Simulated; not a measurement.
Run report: Yb⁺, atomic calculation

The ytterbium ion Yb⁺ in the configuration [Xe] 4f14 6s1. Computed at this level: Dirac Kohn-Sham, RPBE, spin-unpolarised, spherical densities, point nucleus (the in-house radial solver).

**Input file**
```
Z 70
configuration [Xe] 4f14 6s1 5d0 6p0
relativity Dirac
functional rpbe,pbe
spin unpolarised
j_filling average
nucleus point
c 137.035999084
```

Energies in input and log are in hartree, lengths in bohr.

The run was one of a batch that the task file lists, launched with:
```bash
python <driver script> task.json out
```

**Output**
```
1s1/2   1   2.0000       -2248.23953511
2s1/2   1   2.0000        -380.87653925
2p1/2   1   2.0000        -363.22608149
2p3/2   1   4.0000        -324.74818969
3s1/2   1   2.0000         -86.03623638
3p1/2   1   2.0000         -78.26307092
3p3/2   1   4.0000         -70.09515185
3d3/2   1   4.0000         -56.89891561
3d5/2   1   6.0000         -55.11460582
4s1/2   1   2.0000         -17.12462891
4p1/2   1   2.0000         -13.98123618
4p3/2   1   4.0000         -12.13373369
4d3/2   1   4.0000          -6.97259555
4d5/2   1   6.0000          -6.63631616
4f5/2   1   6.0000          -0.38214545
4f7/2   1   8.0000          -0.33374713
5s1/2   1   2.0000          -2.26277199
5p1/2   1   2.0000          -1.41603682
5p3/2   1   4.0000          -1.19224851
6s1/2   1   1.0000          -0.33525029
5d3/2   1   0.0000          -0.23946025
5d5/2   1   0.0000          -0.22884840
6p1/2   1   0.0000          -0.21297818
6p3/2   1   0.0000          -0.19736284
Etot -14076.180976870111
Ekin 15641.601564241086
Encl -34942.453092417636
Eh 5519.63658765183
Exc -294.96603634539065
err 5.564717867655003e-09
it 18
```

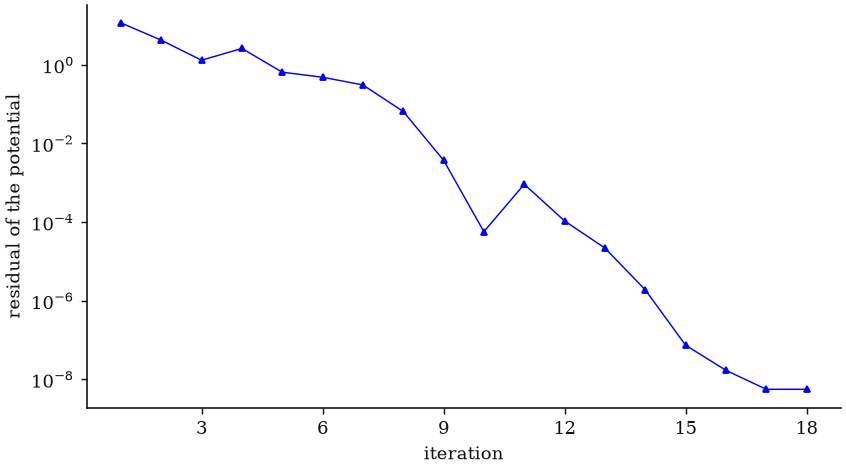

Fig. 1: Convergence: residual of the potential against the iteration. The residual comes down, with one marked jump up, by a factor of about 15, at step 11. It goes from 12 to 5.6×10⁻⁹ in 18 steps.

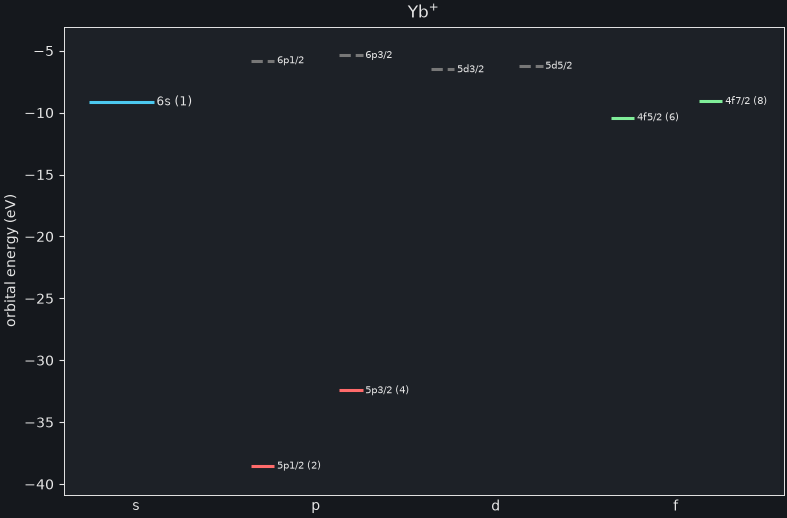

Fig. 2: The outer levels are drawn by angular momentum (occupations in brackets, the lower j at the left of each column, empty levels dashed). The highest occupied level is 4f7/2 at −9.08 eV. From the top down the occupied levels run 4f7/2 (−9.08 eV), 6s (−9.12 eV), 4f5/2 (−10.4 eV), 5p3/2 (−32.4 eV), 5p1/2 (−38.5 eV). The lowest empty level drawn is 5d3/2 at −6.52 eV. Spin-orbit splittings: 6p 0.425 eV, 5d 0.289 eV, 4f 1.32 eV, 5p 6.09 eV. The open 6s shell lies under a filled one.

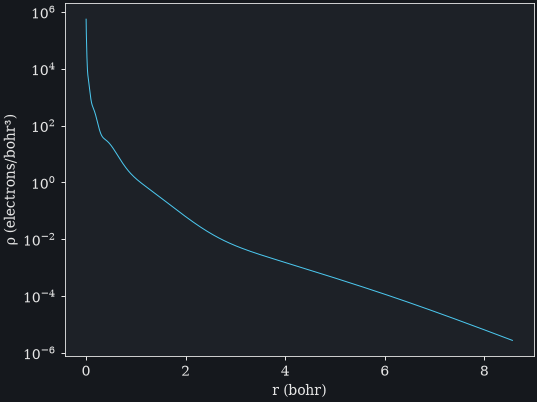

Fig. 3: The electron density ρ(r) on a logarithmic scale. The density falls from 560000 electrons/bohr³ at the inner end (r = 0.00072 bohr) to 0.001 at r = 4.33 bohr, a common measure of the size of an atom or ion. The steps in the slope mark the shells; the radial density has its minima at 0.026, 0.11 and 0.32 bohr.

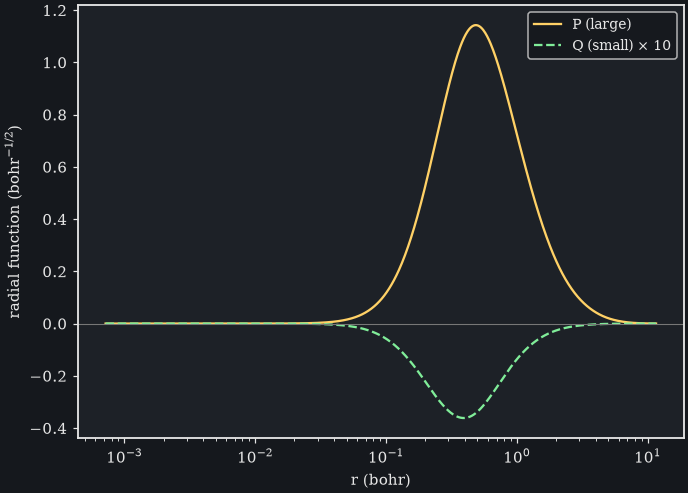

Fig. 4: The large and small radial components of the 4f7/2 spinor. The spinor has κ = −4: the large component has l = 3 and 0 radial nodes, the small one has l = 4. The small component carries 0.069 % of the norm; ⟨r⟩ = 0.797 bohr and the eigenvalue is −9.08 eV.

**Key numbers**

- outcome: converged
- total energy: −14076.1810 hartree
- kinetic energy: 15641.6016 hartree
- electron–nucleus energy: −34942.4531 hartree
- Hartree energy: 5519.6366 hartree
- exchange–correlation energy: −294.966036 hartree
- radius at density 0.001 e/bohr³: 4.33 bohr
- SCF iterations: 18
- hardware: 1 CPU thread, shared host

Time and hardware: the run behind this took 0.31 s of wall time on one thread (processor not recorded).
